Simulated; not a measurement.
# Vibrational modes of InAgTe₂

InAgTe₂, tetragonal, space group I4̄2d (No. 122). Drawn are three of the zone-centre modes. The arrows give direction and relative size of each atom's displacement. Modes computed with PBE+D3(BJ) by linear response (a plane-wave cutoff of 420 eV and 8 × 8 × 8 k-points), at the computed lattice constants.

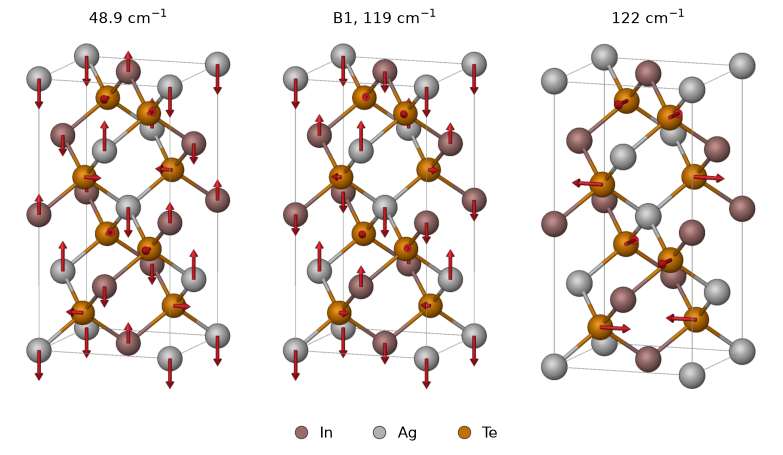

The mode at 48.9 cm⁻¹: Ag has 43 % of the kinetic energy. The B1 mode at 119 cm⁻¹: Ag has 55 % of the kinetic energy. The mode at 122 cm⁻¹: the In atoms and the Ag atoms stay at rest and the Te atoms move.

Run time: 14 s on 1 × NVIDIA GB200 (shared by up to 2 runs) with 16 threads of Arm Neoverse V2, shared host (DFPT phonons, PBE+D3(BJ), InAgTe2, 8 atoms, k-mesh 8×8×8, cutoff 420 eV).
